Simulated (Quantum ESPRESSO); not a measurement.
# Neighbours in SrFeO₃, shell by shell

SrFeO₃ in the tetragonal space group P4/mmm, with a = 3.807 Å and c = 3.767 Å. This is the relaxed structure, by PBEsol in Quantum ESPRESSO.

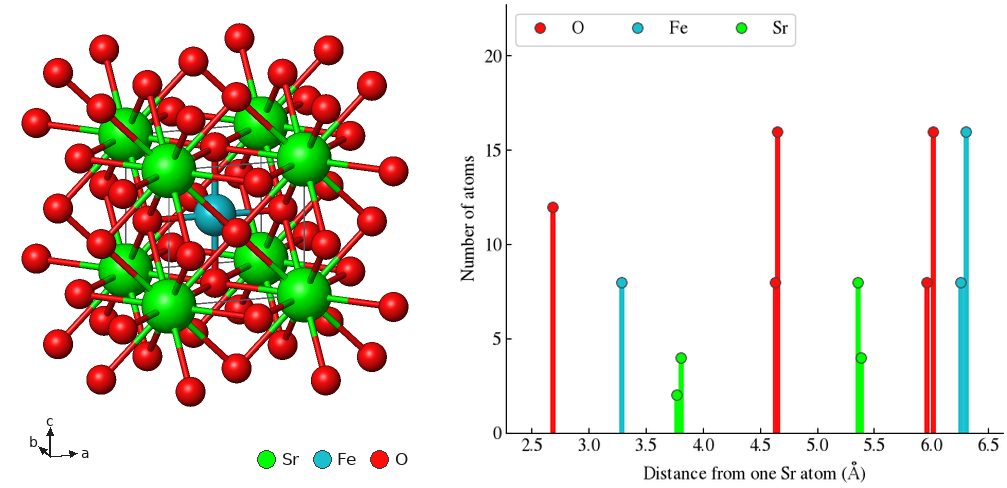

Counting outward from one Sr, the atoms come in shells: 12 O at 2.68 Å, 8 Fe at 3.29 Å, 2 Sr at 3.77 Å and 4 Sr at 3.81 Å. These are the distances at which a pair distribution function of the crystal peaks. The nearest other Sr atoms lie 3.77 Å away, 1.40 times as far as the first shell.

| distance (Å) | element | atoms |
| --- | --- | --- |
| 2.683 | O | 12 |
| 3.286 | Fe | 8 |
| 3.767 | Sr | 2 |
| 3.807 | Sr | 4 |
| 4.630 | O | 8 |
| 4.655 | O | 16 |
| 5.356 | Sr | 8 |
| 5.384 | Sr | 4 |
| 5.963 | O | 8 |
| 6.017 | O | 16 |
| 6.259 | Fe | 8 |
| 6.308 | Fe | 16 |

The structure is taken as given: this run doesn't tell whether it is the form that the compound takes at room conditions.

Run time: 14 min on 8 MPI ranks of Arm Neoverse V1, shared host (Quantum ESPRESSO's pw.x, cell relaxation, PBEsol, spin-polarised, SrFeO3, 10 atoms, k-mesh 6×10×10, cutoff 612.3 eV).

[This study's Quantum ESPRESSO runs used version 7.5.]
